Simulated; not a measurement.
# Ir3F: the cost of one run

Method: DFT PBEsol, scalar-relativistic, plane waves, PAW.

25 further runs of the same task are left out: 25 set aside as unsound or not needed. Runs told in other sessions of the task aren't counted.

## Step 1: Starting point

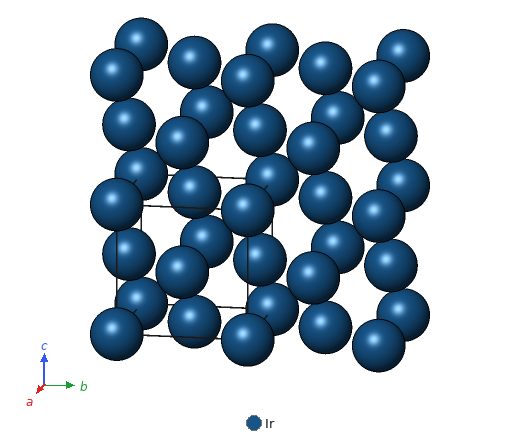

Start, viewed slightly off an axis; iridium blue. 1×2×2 cells are drawn. Atoms on the faces are drawn again on the opposite ones. The cell drawn here is the conventional one.

Structure file:

```
Ir
1.0
     0.00000    1.91970    1.91970
     1.91970    0.00000    1.91970
     1.91970    1.91970    0.00000
Ir
1
Cartesian
  0.0000 0.0000 0.0000
```

The structure comes from the Crystallography Open Database.

## Step 6: Plan of the scan

Atoms count from 1 in the order of the input.

F is moved along a line over the surface and along the normal, above a rigid substrate.

- position of F4 along the long diagonal of the hexagonal surface cell, from above Ir3: 9 values from 0.00 to 4.17 Å, periodic
- height of F4 above the plane of Ir3: 8 values from 0.77 to 3.73 Å

Nothing else is relaxed. Points are written as (first, second).

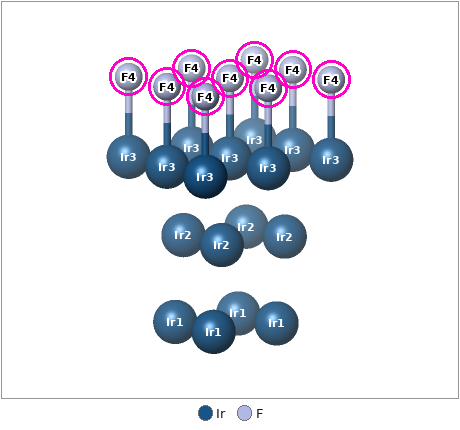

The geometry at (0.00 Å, 2.13 Å). Rings mark the moved atoms.

(The set-up runs are not shown.)

## Step 7: Grid point (0.00 Å, 2.13 Å)

File input.yaml:

```yaml
crystal:
  lattice:
    - [2.7082563871, 0.0, 0.0]
    - [-1.3541281936, 2.3454188312, 0.0]
    - [0.0, 0.0, 21.2985606265]
  atoms:
    - { symbol: Ir, position: [0.6666666667, 0.3333333333, 0.1878061185] }
    - { symbol: Ir, position: [0.3333333333, 0.6666666667, 0.2887196036] }
    - { symbol: Ir, position: [0.0, 0.0, 0.389630115] }
    - { symbol: F, position: [0.0, 0.0, 0.4896368731], spin: 1.0 }
basis:
  ecutwfc: 420
kpoints:
  mp_grid: { grid: [12, 12, 1] }
hamiltonian:
  xc: pbesol
  pseudopotentials: { kind: paw, paw: { folder: soft_1 } }
scf:
  occupations: { method: gaussian, width: 0.1 }
output:
  forces: true
  eigenvalues: true
  populations: true
magnetization:
  spin_polarized: true
efield:
  axis: 3
  dipole_correction: true
  ramp_width: 0.04
```

Launch:

```
> dft run input.yaml --threads 1 --pin off --max-ram 3072MiB --backend cpu --events-out ev --progress --plain --runs-dir out
```

What time and memory should one allow on 1 thread of Arm Neoverse V1, shared host?

About 31 s, with a peak of 0.42 GiB.
